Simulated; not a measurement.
**CaFeSO (P6_3mc): ballistic conductance**

Aim: how many channels does CaFeSO (P6_3mc) offer at the Fermi level along one axis?

Method: plane-wave DFT, PBE, PAW files, collinear spin; ballistic transport by layer matching (Landauer), zero bias.

**1. Starting point**

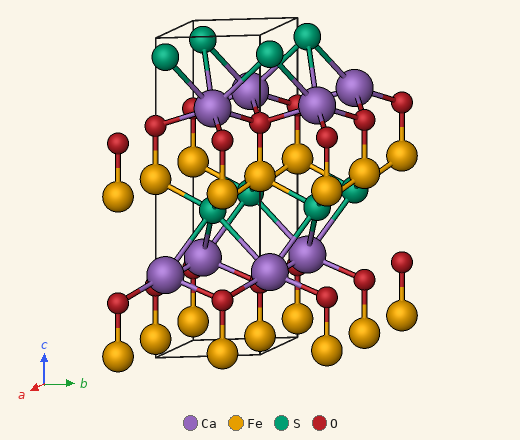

The starting structure, seen slightly off an axis (calcium purple, iron orange, sulfur teal, oxygen red). 2×2×1 cells are drawn. Some periodic images of atoms are drawn too.

As a file:

```cif
data_structure
_symmetry_space_group_name_H-M 'P6_3mc'
_symmetry_Int_Tables_number 186
_cell_length_a 3.7682
_cell_length_b 3.7682
_cell_length_c 11.5653
_cell_angle_alpha 90.000
_cell_angle_beta 90.000
_cell_angle_gamma 120.000
_cell_volume 142.22
loop_
_atom_site_label
_atom_site_type_symbol
_atom_site_symmetry_multiplicity
_atom_site_Wyckoff_symbol
_atom_site_fract_x
_atom_site_fract_y
_atom_site_fract_z
_atom_site_occupancy
Ca1 Ca 2 b 0.66667 0.33333 0.29183 1
Fe1 Fe 2 a 0.00000 0.00000 0.55837 1
S1 S 2 b 0.33333 0.66667 0.47369 1
O1 O 2 a 0.00000 0.00000 0.72507 1
```

**2. The bulk crystal**

A single point of the primitive cell comes first: the pressure, the moment and the density of states show where the cell and the Fermi level stand.

input.yaml reads:

```yaml
crystal:
  lattice:
    - [3.7682241251, 0.0, 0.0]
    - [-1.8841120625, 3.2633778195, 0.0]
    - [0.0, 0.0, 11.565325]
  atoms:
    - { symbol: Ca, position: [0.6666666667, 0.3333333333, 0.291828] }
    - { symbol: Ca, position: [0.3333333333, 0.6666666667, 0.791828] }
    - { symbol: Fe, position: [0.0, 0.0, 0.558365], spin: 3.0 }
    - { symbol: Fe, position: [0.0, 0.0, 0.058365], spin: 3.0 }
    - { symbol: S, position: [0.3333333333, 0.6666666667, 0.473694] }
    - { symbol: S, position: [0.6666666667, 0.3333333333, 0.973694] }
    - { symbol: O, position: [0.0, 0.0, 0.725073] }
    - { symbol: O, position: [0.0, 0.0, 0.225073] }
magnetization:
  spin_polarized: true
hamiltonian:
  xc: pbe
scf:
  occupations: { method: methfessel_paxton, width: 0.1 }
kpoints:
  mp_grid: { grid: [13, 13, 4] }
output:
  dos: { projected: false, e_range: [-8, 6], de: 0.05 }
  forces: true
  stress: true
  write_potential: true
  write_density: true
  volumetric_format: npy
  elf: true
```

On the command line:

```
$ dft run input.yaml --threads 2 --pin off --max-ram 4096MiB --backend cpu --events-out ev --progress --plain --runs-dir out
```

Numbers of over 12 decimals in the logs are rounded to 6 here.

Output:

```text
Engine: dft, aarch64-unknown-linux-gnu
Pseudopotentials: kind: paw
Pseudopotential: Ca, paw, valence charge 10, recommended cutoff 420 eV (normal), Ca.paw
Pseudopotential: Fe, paw, valence charge 16, recommended cutoff 420 eV (normal), Fe.paw
Pseudopotential: S, paw, valence charge 6, recommended cutoff 420 eV (normal), S.paw
Pseudopotential: O, paw, valence charge 6, recommended cutoff 420 eV (normal), O.paw
Functional definition: PBE
  parameter kappa = 0.804
  parameter beta = 0.066725
  exchange = pbe_x(kappa = kappa, mu = beta*pi^2/3)
  correlation = pbe_c(beta = beta)
Crystal: 8 atoms, lattice volume = 142.220 Å³
Basis set: ecut = 420 eV, 2763 PW (Γ), exchange–correlation on 54×54×160 points (8 copies of the dense FFT grid, shifted against one another)
Bands: 50, of which v1, the nominal top of the filled ones, is band 38 counted from 1 (37 counted from 0)
Symmetry: 12 space group operations
Space group: P63mc (ITA 186), of the structure as read, at distance tolerance 5.2e-5 Å
Magnetic group: BNS 186.203 (UNI 1433), of the structure as read, at distance tolerance 5.2e-5 Å
k-points: 63 of 676 (time reversal used)
Non-local potential: Ca, projectors of the file, l = 0: 3, l = 1: 2, l = 2: 2
Non-local potential: Fe, projectors of the file, l = 0: 3, l = 1: 2, l = 2: 3, l = 3: 1
Non-local potential: S, projectors of the file, l = 0: 2, l = 1: 2, l = 2: 2
Non-local potential: O, projectors of the file, l = 0: 2, l = 1: 2, l = 2: 1
PAW form: soft (Blöchl's): semilocal exchange-correlation on the pseudo side does not see the compensation charge
PAW one-centre angular grid: Ca, 110 points (default); XC on 64 Gauss nodes
PAW one-centre angular grid: Fe, 590 points (default); XC on 64 Gauss nodes
PAW one-centre angular grid: S, 110 points (default); XC on 64 Gauss nodes
PAW one-centre angular grid: O, 110 points (default); XC on 64 Gauss nodes
Initial density: superposition of atomic densities (chi_scale 0.1, normalization cell, long waves kept (reshape's long-wave potential 0.14 eV rms))
Starting moments: Σ|m| = 6 μB on 2 of 8 sites
Initial wavefunctions: pseudopotential atomic-orbital guess
Functional: x = pbe(κ = 0.804, μ = 0.219515), c = pbe(β = 0.066725)
SCF iter   1: F=—  HF=-15543.190407 eV  |F-HF|=—  |Δ(HF+E_count)|=         —  Δρ=5.84e-2 (↑5.48e-2 ↓5.84e-2)  dr2=1.14e1  dr2_m=2.20e0  M=8.000 μB ∫|m|=8.009 μB  β_m=0.30  ethr=3.10e-3  ⟨swp⟩=8.8  Hψ=28382  notcnv=0  defer=58
Mixer restart at iter 1: flushing history
preconditioner: auto → Kerker (q_TF=auto, 2.458 Å⁻¹)  [metal: Δε(μ)=0.004 eV  Ē_g=7.825 eV  σ=0.100 eV  W_gap=0.03  n_scr=38 (ndim 8)  ℏωp=20.7 eV  f_vac=0.000  D(μ)=2.89/eV (n_scr^D=6)]
spin=Collinear: Kerker preconditioning applied to the charge; magnetization (m = ρ↑ − ρ↓) channel mixes plain (no charge-response kernel on spin).
SCF iter   2: F=—  HF=-15541.955658 eV  |F-HF|=—  |Δ(HF+E_count)|=    1.23e0  Δρ=3.62e-2 (↑3.32e-2 ↓3.62e-2)  dr2=3.76e0  dr2_m=1.15e0  M=8.000 μB ∫|m|=8.016 μB  β_m=0.49  ethr=3.10e-3  ⟨swp⟩=2.6  Hψ=11195  notcnv=0  defer=685
SCF iter   3: F=—  HF=-15541.527224 eV  |F-HF|=—  |Δ(HF+E_count)|=   4.28e-1  Δρ=1.35e-2 (↑1.35e-2 ↓1.16e-2)  dr2=1.15e0  dr2_m=7.83e-2  M=8.000 μB ∫|m|=8.027 μB  β_m=0.54  ethr=3.10e-3  ⟨swp⟩=3.5  Hψ=10801  notcnv=0  defer=686
SCF iter   4: F=—  HF=-15541.514487 eV  |F-HF|=—  |Δ(HF+E_count)|=   1.27e-2  Δρ=5.54e-3 (↑5.54e-3 ↓5.17e-3)  dr2=2.75e-1  dr2_m=1.41e-2  M=8.000 μB ∫|m|=8.043 μB  β_m=0.74  ethr=1.51e-3  ⟨swp⟩=3.0  Hψ=10760  notcnv=0  defer=697
SCF iter   5: F=—  HF=-15541.495492 eV  |F-HF|=—  |Δ(HF+E_count)|=         —  Δρ=5.18e-3 (↑3.89e-3 ↓5.18e-3)  dr2=1.66e-1  dr2_m=1.66e-3  M=8.000 μB ∫|m|=8.046 μB  β_m=0.74  ethr=3.62e-4  ⟨swp⟩=2.5  Hψ=10293  notcnv=0  defer=698
SCF iter   6: F=—  HF=-15541.470604 eV  |F-HF|=—  |Δ(HF+E_count)|=   2.49e-2  Δρ=1.18e-3 (↑1.05e-3 ↓1.18e-3)  dr2=2.43e-2  dr2_m=1.20e-4  M=8.000 μB ∫|m|=8.051 μB  β_m=0.87  ethr=2.19e-4  ⟨swp⟩=2.3  Hψ=9995  notcnv=0  defer=699
SCF iter   7: F=—  HF=-15541.472275 eV  |F-HF|=—  |Δ(HF+E_count)|=   1.67e-3  Δρ=9.62e-4 (↑4.92e-4 ↓9.62e-4)  dr2=5.13e-3  dr2_m=2.12e-4  M=8.000 μB ∫|m|=8.051 μB  β_m=0.94  ethr=3.20e-5  ⟨swp⟩=2.2  Hψ=9313  notcnv=0  defer=697
SCF iter   8: F=—  HF=-15541.472232 eV  |F-HF|=—  |Δ(HF+E_count)|=   4.32e-5  Δρ=5.79e-4 (↑3.84e-4 ↓5.79e-4)  dr2=1.04e-3  dr2_m=2.24e-5  M=8.000 μB ∫|m|=8.048 μB  β_m=0.97  ethr=6.75e-6  ⟨swp⟩=2.0  Hψ=8618  notcnv=0  defer=697
SCF iter   9: F=—  HF=-15541.472522 eV  |F-HF|=—  |Δ(HF+E_count)|=   2.90e-4  Δρ=1.57e-4 (↑8.29e-5 ↓1.57e-4)  dr2=1.29e-4  dr2_m=4.84e-6  M=8.000 μB ∫|m|=8.048 μB  β_m=0.98  ethr=1.37e-6  ⟨swp⟩=2.1  Hψ=8732  notcnv=0  defer=697
[...]
iteration 11: the input's own smearing fills from here on; a Gaussian of 0.1 eV has filled iterations ahead of it
[...]
SCF 1 converged in 17 iterations: F = -15541.461586 eV  dr2 = 2.25e-8
  greatest PAW one-centre occupation: 1.004 electrons in one spin orbital (limit 2), on the Fe atom at site 3 (counted from 0), in its partial waves of l = 1
Initial density: read from a saved state, or passed on in memory by an earlier SCF of this step, an earlier step, the calling program or the single point that the run made first
Starting moments: Σ|m| = 6 μB on 2 of 8 sites; this step starts from the density that it was given
Initial wavefunctions: those read from a saved state, or passed on in memory by an earlier step or the calling program
[...]
SCF iter   1: F=—  HF=-15541.466628 eV  |F-HF|=—  |Δ(HF+E_count)|=         —  Δρ=1.51e-4 (↑1.06e-6 ↓1.51e-4)  dr2=2.86e-5  dr2_m=7.43e-6  M=8.000 μB ∫|m|=8.050 μB  β_m=0.30  ethr=3.76e-8  ⟨swp⟩=1.0  Hψ=18611  notcnv=0
preconditioner: auto → Kerker (q_TF=auto, 2.458 Å⁻¹)  [metal: Δε(μ)=0.006 eV  Ē_g=12.050 eV  σ=0.067 eV  W_gap=0.05  n_scr=38 (ndim 8)  ℏωp=23.3 eV  f_vac=0.023  D(μ)=4.25/eV (n_scr^D=38)]
spin=Collinear: Kerker preconditioning applied to the charge; magnetization (m = ρ↑ − ρ↓) channel mixes plain (no charge-response kernel on spin).
SCF iter   2: F=-15541.466629 eV  HF=-15541.466628 eV  |F-HF|=1.85e-6  |Δ(HF+E_count)|=   6.81e-7  Δρ=7.95e-5 (↑3.80e-5 ↓7.95e-5)  dr2=3.27e-6  dr2_m=3.55e-6  M=8.000 μB ∫|m|=8.050 μB  ethr=3.76e-8  ⟨swp⟩=2.0  Hψ=11611  notcnv=0
SCF 2 converged in 2 iterations: F = -15541.466629 eV  dr2 = 3.27e-6
Symmetry: 4 space group operations
k-points: 147 of 676 (time reversal used)
iter 1 solved again at ethr=4.25e-9 eV; its pass at ethr=1.32e-6 eV (dr2=3.23e-6 eV) is discarded
SCF iter   1: F=—  HF=-15541.466628 eV  |F-HF|=—  |Δ(HF+E_count)|=         —  Δρ=7.94e-5 (↑3.83e-5 ↓7.94e-5)  dr2=3.20e-6  dr2_m=3.56e-6  M=8.000 μB ∫|m|=8.050 μB  ethr=4.25e-9  ⟨swp⟩=1.0  Hψ=59087  notcnv=0
preconditioner: auto → Kerker (q_TF=auto, 2.458 Å⁻¹)  [metal: Δε(μ)=0.006 eV  Ē_g=12.050 eV  σ=0.067 eV  W_gap=0.05  n_scr=38 (ndim 8)  ℏωp=23.3 eV  f_vac=0.023  D(μ)=4.24/eV (n_scr^D=38)]
spin=Collinear: Kerker preconditioning applied to the charge; magnetization (m = ρ↑ − ρ↓) channel mixes plain (no charge-response kernel on spin).
SCF iter   2: F=—  HF=-15541.466635 eV  |F-HF|=—  |Δ(HF+E_count)|=   7.52e-6  Δρ=5.06e-5 (↑4.65e-5 ↓5.06e-5)  dr2=1.59e-5  dr2_m=4.13e-7  M=8.000 μB ∫|m|=8.050 μB  β_m=0.30  ethr=4.21e-9  ⟨swp⟩=4.5  Hψ=36764  notcnv=0
SCF iter   3: F=—  HF=-15541.466633 eV  |F-HF|=—  |Δ(HF+E_count)|=   1.76e-6  Δρ=2.90e-5 (↑1.65e-5 ↓2.90e-5)  dr2=3.80e-6  dr2_m=2.86e-7  M=8.000 μB ∫|m|=8.050 μB  β_m=0.38  ethr=4.21e-9  ⟨swp⟩=2.0  Hψ=22173  notcnv=0
SCF iter   4: F=—  HF=-15541.466633 eV  |F-HF|=—  |Δ(HF+E_count)|=   1.44e-7  Δρ=1.96e-5 (↑9.84e-6 ↓1.96e-5)  dr2=1.48e-6  dr2_m=1.46e-7  M=8.000 μB ∫|m|=8.050 μB  β_m=0.50  ethr=4.21e-9  ⟨swp⟩=2.2  Hψ=18057  notcnv=0
SCF iter   5: F=—  HF=-15541.466633 eV  |F-HF|=—  |Δ(HF+E_count)|=   1.23e-7  Δρ=1.55e-5 (↑3.77e-6 ↓1.55e-5)  dr2=5.11e-7  dr2_m=6.85e-8  M=8.000 μB ∫|m|=8.050 μB  β_m=0.54  ethr=1.94e-9  ⟨swp⟩=2.0  Hψ=17563  notcnv=0
SCF iter   6: F=—  HF=-15541.466633 eV  |F-HF|=—  |Δ(HF+E_count)|=   4.60e-8  Δρ=5.44e-6 (↑2.44e-6 ↓5.44e-6)  dr2=1.18e-7  dr2_m=5.92e-9  M=8.000 μB ∫|m|=8.050 μB  β_m=0.74  ethr=6.73e-10  ⟨swp⟩=2.0  Hψ=18349  notcnv=0
SCF iter   7: F=-15541.466633 eV  HF=-15541.466633 eV  |F-HF|=3.27e-9  |Δ(HF+E_count)|=   8.99e-9  Δρ=2.05e-6 (↑1.12e-6 ↓2.05e-6)  dr2=2.00e-8  dr2_m=7.76e-10  M=8.000 μB ∫|m|=8.050 μB  ethr=1.32e-10  ⟨swp⟩=2.0  Hψ=27060  notcnv=0
SCF 3 converged in 7 iterations: F = -15541.466633 eV  dr2 = 2.00e-8
this state was not tested for a lower state beside it, because cold or Methfessel-Paxton smearing, or corrected tetrahedra, fill the levels in a way that the test cannot read (fill_not_monotonic; see scf.lower_state_search)
SCF converged after 17 iterations
Magnetization: 8.0000 μB (42.0000 up, 34.0000 down)
Absolute magnetization: 8.0512 μB (∫|ρ↑−ρ↓|, with the PAW one-centre terms)
Spin contamination: 0.0604 ħ² per cell (⟨S²⟩ above its minimum at these occupations)
Per-site moments (μB) at R_I (Å): [(0.011303, 0.952261), (0.011303, 0.952261), (3.059060, 0.795313), (3.059060, 0.795313), (0.169793, 0.984147), (0.169793, 0.984147), (0.158896, 0.795313), (0.158896, 0.795313)]
Free energy (F): -15541.461586 eV
Harris-Foulkes:  -15541.461586 eV  (|F-HF|=7.92e-9)
Internal energy: -15541.463050 eV  (E = F + TS)
E sigma→0 (E₀):  -15541.461952 eV
Entropy (-TS):   0.001464 eV (0.183 meV/atom)
Fermi energy:    8.503986 eV
--- Per-component energies (eV) ---
  E_band       = -1011.909448
  E_kinetic    = 1805.163507
  E_local      = -8815.833231  (includes V_loc(G=0)·N_el)
  E_nonlocal   = 733.773951
  E_hartree    = 3543.107242
  E_xc         = -848.160674
  E_vxc        = -1003.793617  (∫ρ·V_xc dr)
  E_paw        = -5972.771387  (= ΣΔE_a)
  E_vpaw       = -817.437523  (= ΣTr[D̂ρ^β])
  E_aug_tail   = 0.006675  (compensation charges beyond the density's cutoff)
  E_ewald      = -5986.749134
  E_smearing   = 0.001464  (= −TS)
  E_closure    = 0.000000  (closes the sum)
  Σ components = -15541.461586   (vs F -15541.461586, Δ=0.00e0)
--- Forces (eV/Å), atoms counted from 1 ---
  atom   1  Ca    -0.00000000    -0.00000000     0.03688223
  atom   2  Ca     0.00000000     0.00000000     0.03688223
  atom   3  Fe     0.00000000     0.00000000     0.35372619
  atom   4  Fe    -0.00000000    -0.00000000     0.35372619
  atom   5  S      0.00000000     0.00000000     0.27681524
  atom   6  S     -0.00000000    -0.00000000     0.27681524
  atom   7  O     -0.00000000    -0.00000000    -0.66731938
  atom   8  O      0.00000000     0.00000000    -0.66731938
  max |Σ_I F_I| component: 2.09e-4 eV/Å
--- Stress (GPa, compression-positive) ---
       -1.902660       0.000000       0.000000
        0.000000      -1.902660      -0.000000
        0.000000       0.000000      -4.987977
  P = ⅓ Tr σ = -2.9311 GPa (-29.311 kbar)
--- Band table (eV; the first three rows and the last of 126) ---
  k-point 0 ↑: bands = [... 34 lower, 5.8711, 5.8711, 7.1298, 7.8101, 8.0573, 8.0573, 8.2389, 8.2389, ... 8 higher]
  k-point 1 ↑: bands = [... 34 lower, 5.8541, 5.8541, 7.2068, 7.6765, 8.0848, 8.0848, 8.2131, 8.2131, ... 8 higher]
  k-point 2 ↑: bands = [... 34 lower, 5.8148, 5.8148, 7.4162, 7.4162, 8.1499, 8.1499, 8.1499, 8.1499, ... 8 higher]
  k-point 62 ↓: bands = [... 34 lower, 8.8036, 8.8036, 8.9305, 8.9305, 9.3985, 9.3985, 9.5829, 9.5829, ... 8 higher]
```

It took 4.2 min on 2 threads of Arm Neoverse V1, shared host; peak memory 1.7 GiB; 8.1 min of CPU time.

This step gave:

```
free energy             : -15541.4616 eV
energy at zero smearing : -15541.4620 eV
Fermi energy            : 8.504 eV
magnetization           : 8.000 μB
absolute magnetization  : 8.051 μB
site moments            : 0.01130, 0.01130, 3.059, 3.059, 0.1698, 0.1698, 0.1589, 0.1589 μB
pressure                : -2.931 GPa
```

The density of states has structure finer than the step of the table below, so its rows give means over 0.5 eV, whole bins alone (the curve runs from -8 to 0.95 eV). Peaks (eV: height): total -5.00: 13.1, -4.70: 15.9, -4.50: 13.6, -3.95: 15.4, -3.50: 13.6, -3.15: 11.1, -2.65: 13.2; up -5.00: 10.3, -4.70: 14.3, -4.60: 10.6, -4.00: 9.04, -3.80: 7.55, -2.75: 9.49, -2.65: 13.2; down -4.40: 7.52, -3.95: 7.92, -3.50: 13.6, -3.15: 9.85, -0.20: 8.35, 0.25: 10.3, 0.40: 6.20.

Cut short of the highest computed levels, where the bands run out. Table of density of states by energy, zero at the Fermi level; means over each step; values in states/eV a cell:

| energy (eV) | total | up | down |
| --- | --- | --- | --- |
| -6.5 | 0 | 0 | 0 |
| -6.0 | 0.668 | 0.668 | 0 |
| -5.5 | 4.15 | 3.28 | 0.868 |
| -5.0 | 8.57 | 5.77 | 2.80 |
| -4.5 | 9.82 | 6.52 | 3.30 |
| -4.0 | 11.1 | 6.53 | 4.56 |
| -3.5 | 9.30 | 1.23 | 8.07 |
| -3.0 | 7.62 | 3.21 | 4.41 |
| -2.5 | 5.84 | 5.84 | 0 |
| -2.0 | 2.88 | 2.88 | 0 |
| -1.5 | 4.05 | 4.05 | 0 |
| -1.0 | 3.16 | 3.16 | 0 |
| -0.5 | 2.08 | 0.855 | 1.22 |
| 0.0 | 5.53 | 3.3e-5 | 5.53 |
| 0.5 | 5.11 | 0 | 5.11 |

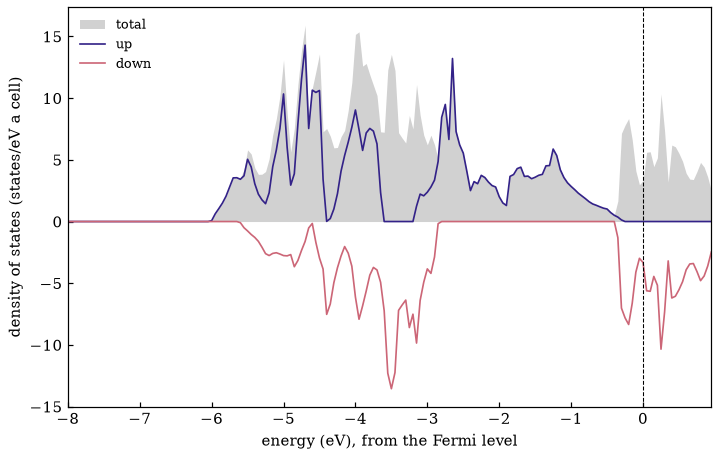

Density of states, plotted against energy. Down spins are drawn negative.

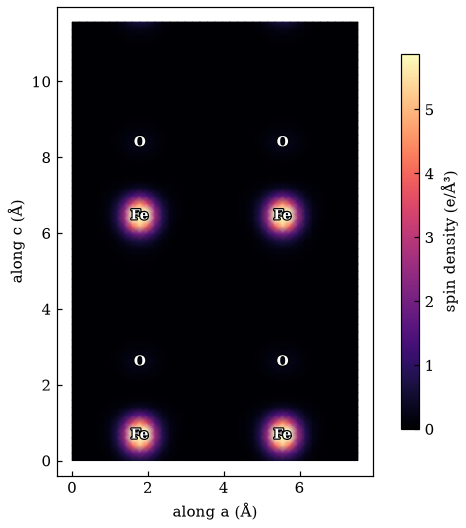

Spin density in the ac plane at fractional y = 0.000, with atoms of Fe and O within 0.2 Å of it. The map starts off the cell's origin, so that atoms lie inside it.

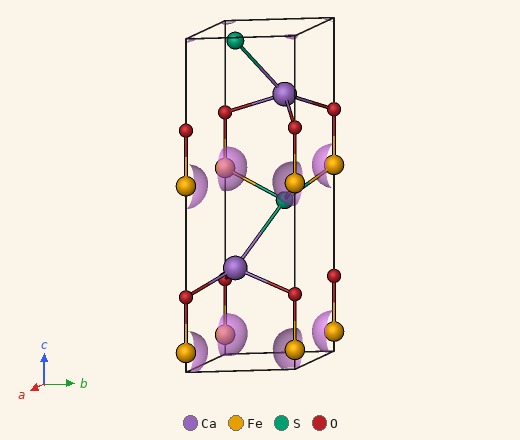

Surface of spin density = 0.35 e/Å³, which holds about 70 % of the integral of its size.

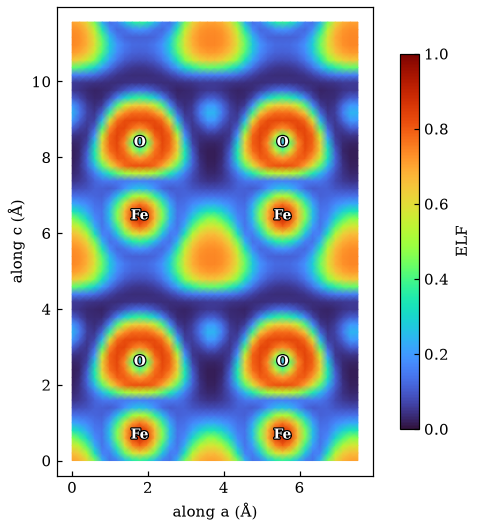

ELF in the ac plane at fractional y = 0.000, with atoms of Fe and O within 0.2 Å of it. It is the smooth field of the valence electrons, not physical close to the nuclei. The map starts off the cell's origin, so that atoms lie inside it.

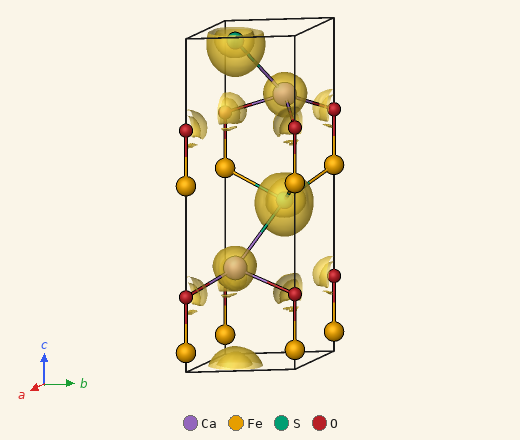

Surface of ELF = 0.81.

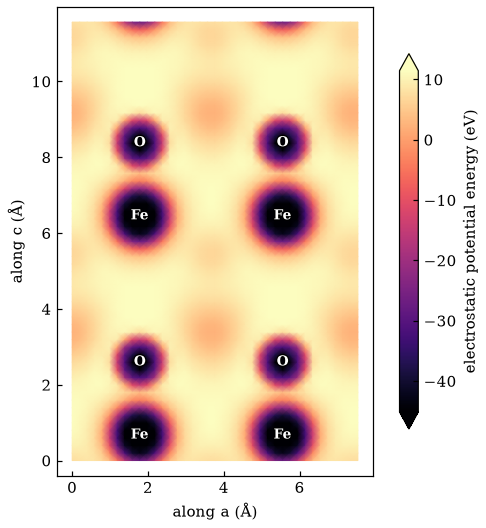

Electrostatic potential energy in the ac plane at fractional y = 0.000, with atoms of Fe and O within 0.2 Å of it. With pseudopotentials it is smooth inside the atoms' cores, unlike the true potential. The map starts off the cell's origin, so that atoms lie inside it.

The pressure of -2.9 GPa shows that this functional would shrink the cell, by an amount that the stiffness sets; the lattice is kept as given.

[end of part 1 of 3]

[Logs are printed without paths, hosts, clocks, repeated set-up lines and the standing remarks that a program may print on its own settings, such as how far it seeks lower states.]

[Hosts, paths, dates, database ids (printed as entryN), source tags and the programs' standing remarks are cut or masked in the printed files.]
